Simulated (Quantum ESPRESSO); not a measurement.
# Magnetism of Fe₃Si against volume

Fe₃Si (space group Fm3̄m, No. 225); a = 5.653 Å. Two magnetic states were followed over a range of volumes, computed with PBE in Quantum ESPRESSO (a plane-wave cutoff of 544 eV and 10 × 10 × 10 k-points); the cell was scaled and nothing relaxed.

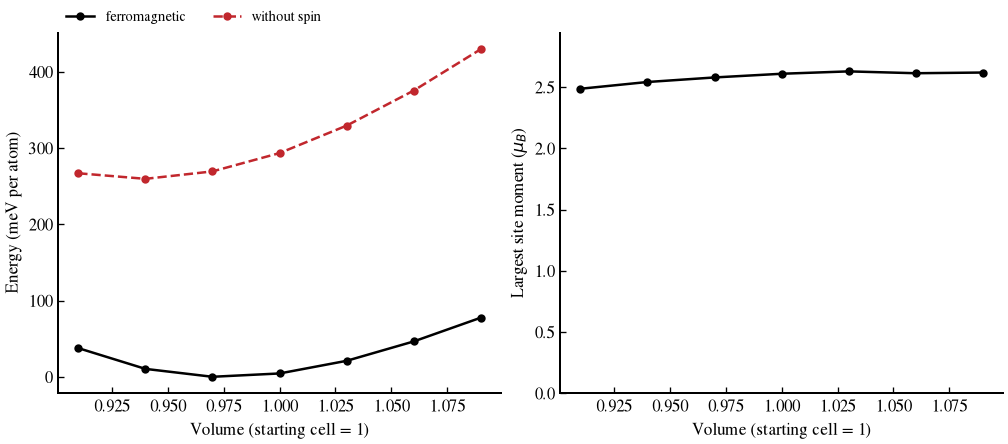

Of the states tried, the ferromagnetic one is lowest at every volume. In the ferromagnetic state the largest moment grows from 2.49 to 2.62 μB as the cell expands from 0.91 to 1.09. The magnetic state wants more room: its energy is lowest near 0.98, that without spin near 0.94. This is the magnetovolume effect. The measured Curie temperature is about 840 K (PMC10114074).

Measured cost of this study's runs, whether or not they are used above (Quantum ESPRESSO's pw.x, SCF, Fe3Si, 4 atoms, k-mesh 10×10×10, cutoff 544.2 eV), all on 4 MPI ranks of Arm Neoverse N1, shared host:

| level | runs | wall time |
| --- | --- | --- |
| PBE, spin-polarised | 7 | 50 to 85 s each |
| PBE | 7 | 27 to 45 s each |

[This study's Quantum ESPRESSO runs used version 7.5.]
